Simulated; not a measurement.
Run report: C$_{6}$H$_{18}$InP (charge +5), single-point calculation

- system: C$_{6}$H$_{18}$InP (In(PH3)Et3), charge +5, multiplicity 2
- method: UKS HSE06/def2-mTZVP

Some settings of this run were made unusual or wrong on purpose. The geometry comes from this level: r2SCAN-D4/def2-SVP. Figures and captions count atoms from 1; the log counts them from 0 in places.

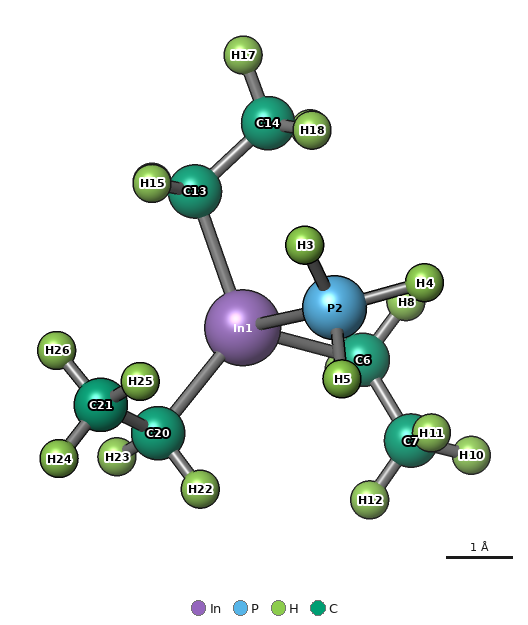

Fig. 1: The structure as given in the input (ball-and-stick view, seen at a tilt; atoms are numbered from 1 in the order of the input). Sticks mark near contacts.

**The input**
```yaml
crystal:
  periodic: [false, false, false]
  atoms:
    - {symbol: In, position_ang: [0.001181, -0.033795, -0.727265]}
    - {symbol: P, position_ang: [0.005628, 0.053711, 2.172850]}
    - {symbol: H, position_ang: [-1.027376, 0.747783, 2.862709]}
    - {symbol: H, position_ang: [1.086958, 0.629359, 2.896799]}
    - {symbol: H, position_ang: [-0.073758, -1.141739, 2.940561]}
    - {symbol: C, position_ang: [2.199762, -0.033996, -0.871891]}
    - {symbol: C, position_ang: [2.868233, -1.207083, -0.157848]}
    - {symbol: H, position_ang: [2.568708, 0.929675, -0.477409]}
    - {symbol: H, position_ang: [2.464074, -0.038486, -1.944744]}
    - {symbol: H, position_ang: [3.971916, -1.184913, -0.237858]}
    - {symbol: H, position_ang: [2.633974, -1.224573, 0.922747]}
    - {symbol: H, position_ang: [2.537123, -2.178433, -0.564035]}
    - {symbol: C, position_ang: [-1.095165, 1.871569, -0.888695]}
    - {symbol: C, position_ang: [-0.356352, 3.058986, -0.274786]}
    - {symbol: H, position_ang: [-2.086770, 1.738425, -0.420048]}
    - {symbol: H, position_ang: [-1.293893, 2.056745, -1.959731]}
    - {symbol: H, position_ang: [-0.923335, 4.006072, -0.355661]}
    - {symbol: H, position_ang: [-0.149517, 2.910008, 0.801568]}
    - {symbol: H, position_ang: [0.621413, 3.228426, -0.757850]}
    - {symbol: C, position_ang: [-1.116666, -1.931971, -0.785760]}
    - {symbol: C, position_ang: [-2.499030, -1.847485, -0.141388]}
    - {symbol: H, position_ang: [-0.501498, -2.710957, -0.300721]}
    - {symbol: H, position_ang: [-1.205250, -2.237666, -1.843857]}
    - {symbol: H, position_ang: [-3.046379, -2.808900, -0.172204]}
    - {symbol: H, position_ang: [-2.445435, -1.552631, 0.923349]}
    - {symbol: H, position_ang: [-3.138553, -1.098120, -0.638833]}
basis:
  gaussian: {orbitals: def2-mTZVP}
total_charge: 5
magnetization: {spin_polarized: true, initial_magnetization: 1}
hamiltonian: {xc: {name: HSE06}}
scf: {omitted_lower_state_checks: [starts]}
output: {forces: true}
```

Command:
```bash
dft run in.yaml --threads 4 --pin off --events-out ev --progress --plain --max-ram 6963MiB
```

**Log**
```
Functional definition: HSE06
  name "HSE06"
  cite "Heyd, Scuseria & Ernzerhof, J. Chem. Phys. 118, 8207 (2003) doi:10.1063/1.1564060"
  cite "Krukau, Vydrov, Izmaylov & Scuseria, J. Chem. Phys. 125, 224106 (2006) doi:10.1063/1.2404663"
  cite "Heyd & Scuseria, J. Chem. Phys. 120, 7274 (2004) doi:10.1063/1.1668634"
  cite "Ernzerhof & Perdew, J. Chem. Phys. 109, 3313 (1998) doi:10.1063/1.476928"
  cite "Perdew, Burke & Ernzerhof, Phys. Rev. Lett. 77, 3865 (1996) doi:10.1103/PhysRevLett.77.3865"
  parent pbe
  parameter a = 0.25
  parameter omega = 0.11/bohr
  # The whole range is PBE's own exchange, as in plane waves. The composition of these papers is wPBEh.
  exchange = pbe_x - a*pbe_x_sr(omega) + a*exact_x_sr(omega)
  correlation = pbe_c
these checks for a lower state are left out or cut short: starts
2321 factors; integrals over basis functions are off by at most 1.1e-3 eV
228 factors; integrals over basis functions are off by at most 2.8e-7 eV
mean field evaluation 1: about -20734.0882 eV, gradient 1.3e2 eV
mean field evaluation 2: about -18162.6756 eV, gradient 5.8e2 eV
mean field evaluation 4: about -20863.7828 eV, gradient 4.6e1 eV
mean field evaluation 8: about -20879.1779 eV, gradient 1.2e1 eV
mean field evaluation 16: about -20880.2095 eV, gradient 5.8e-2 eV
mean field evaluation 32: about -20880.2100 eV, gradient 6.8e-4 eV
mean field -20880.20995924 eV, -767.3335628876 hartree, gradient 1.9e-5 eV, S^2 0.766934; 0 other end points of the search recorded, 0 dependent functions left out
the calculation of the forces begins
reference -20880.21002307 eV, -767.3335652332 hartree; 43, 42 occupied and 183, 184 virtual orbitals, 2321 factors
Total energy: -20880.21002307 eV, -767.3335652332 hartree
Atom 0 at     0.001181    -0.033795    -0.727265 Å, force     0.013266    -0.039033    -0.756130 eV/Å
Atom 1 at     0.005628     0.053711     2.172850 Å, force    -0.040383     0.132787     4.266700 eV/Å
Atom 2 at    -1.027376     0.747783     2.862709 Å, force    -0.839030     0.519157    -0.787734 eV/Å
Atom 3 at     1.086958     0.629359     2.896799 Å, force     0.915856     0.441027    -0.764691 eV/Å
Atom 4 at    -0.073758    -1.141739     2.940561 Å, force    -0.035507    -1.041466    -0.726546 eV/Å
Atom 5 at     2.199762    -0.033996    -0.871891 Å, force     7.393233    -1.998460     0.610844 eV/Å
Atom 6 at     2.868233    -1.207083    -0.157848 Å, force    -6.236302     0.962873    -0.019763 eV/Å
Atom 7 at     2.568708     0.929675    -0.477409 Å, force    -1.240082     0.694333     0.752288 eV/Å
Atom 8 at     2.464074    -0.038486    -1.944744 Å, force    -1.334277    -0.334880    -0.937159 eV/Å
Atom 9 at     3.971916    -1.184913    -0.237858 Å, force     2.001571     0.218130    -0.408983 eV/Å
Atom 10 at     2.633974    -1.224573     0.922747 Å, force     1.112874     0.272179     0.148715 eV/Å
Atom 11 at     2.537123    -2.178433    -0.564035 Å, force     1.042621    -0.288702    -0.562255 eV/Å
Atom 12 at    -1.095165     1.871569    -0.888695 Å, force    -1.875243     7.437066     0.415130 eV/Å
Atom 13 at    -0.356352     3.058986    -0.274786 Å, force     2.244140    -5.870586     0.080984 eV/Å
Atom 14 at    -2.086770     1.738425    -0.420048 Å, force     0.065450    -1.383603     0.800548 eV/Å
Atom 15 at    -1.293893     2.056745    -1.959731 Å, force     0.885440    -1.043097    -0.952793 eV/Å
Atom 16 at    -0.923335     4.006072    -0.355661 Å, force    -1.202394     1.603299    -0.395517 eV/Å
Atom 17 at    -0.149517     2.910008     0.801568 Å, force    -0.770216     0.842437     0.158703 eV/Å
Atom 18 at     0.621413     3.228426    -0.757850 Å, force    -0.308113     1.019296    -0.581404 eV/Å
Atom 19 at    -1.116666    -1.931971    -0.785760 Å, force    -5.536289    -5.266435     0.760029 eV/Å
Atom 20 at    -2.499030    -1.847485    -0.141388 Å, force     4.012962     4.847332    -0.205393 eV/Å
Atom 21 at    -0.501498    -2.710957    -0.300721 Å, force     1.196316     0.763046     0.745191 eV/Å
Atom 22 at    -1.205250    -2.237666    -1.843857 Å, force     0.450224     1.244099    -1.017080 eV/Å
Atom 23 at    -3.046379    -2.808900    -0.172204 Å, force    -0.815641    -1.855970    -0.302248 eV/Å
Atom 24 at    -2.445435    -1.552631     0.923349 Å, force    -0.349189    -1.082106     0.213521 eV/Å
Atom 25 at    -3.138553    -1.098120    -0.638833 Å, force    -0.751288    -0.792722    -0.534958 eV/Å
Dipole moment:     0.003435     0.033603     0.935408 e Å
Checks for a lower state left out: starts
```

**What the run reported**

- outcome: converged
- total energy: −20880.2100 eV
- ⟨S²⟩: 0.767
- SCF solution under orbital rotations: stable
- largest force (length of the vector): 7.683 eV/Å
- hardware: 4 threads of Arm Neoverse V2, 23 GiB of memory available, shared host
- wall time: 30 s (CPU time 1.9 min)
- peak memory: 1.3 GiB

A setting was made wrong on purpose: charge. The program still converged, but the numbers can't be taken as results for the intended system.
